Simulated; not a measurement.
# TiPt₃: density of states, LDA and PBEsol

TiPt₃ in the cubic space group Pm3̄m, with a = 3.897 Å. The same cell was run with LDA and PBEsol. Each set counts from its own Fermi level. Curves are smoothed (Gaussian, σ = 0.1 eV).

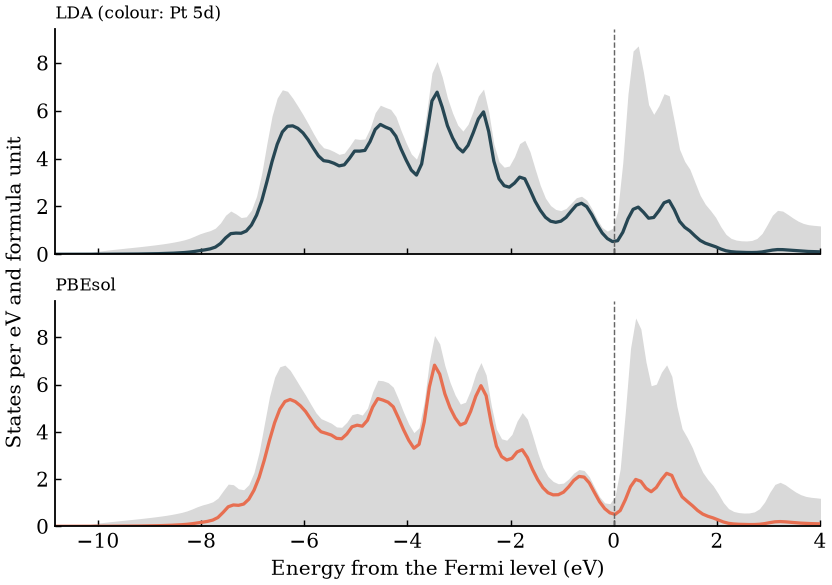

Means are taken over the group of filled bands that holds most of a shell.

| level | states at the Fermi level (per eV and formula unit) | mean energy of filled Pt 5d (eV) |
| --- | --- | --- |
| LDA | 0.96 | −4.05 |
| PBEsol | 0.94 | −4.07 |

The mean energies in the table differ by less than 0.1 eV.

Spin–orbit coupling is left out; with Pt it would split and shift some states.

Unless a measurement is named, the values are calculated.

Wall times of the underlying runs (SCF, bands and DOS, TiPt3, 4 atoms, k-mesh 10×10×10, cutoff 420 eV, dense mesh 16×16×16), all on 4 threads of Intel Xeon Platinum 8259CL at 2.50GHz (Skylake/Cascade Lake), shared host:

| level | wall time |
| --- | --- |
| LDA | 13 s |
| PBEsol | 8.6 s |
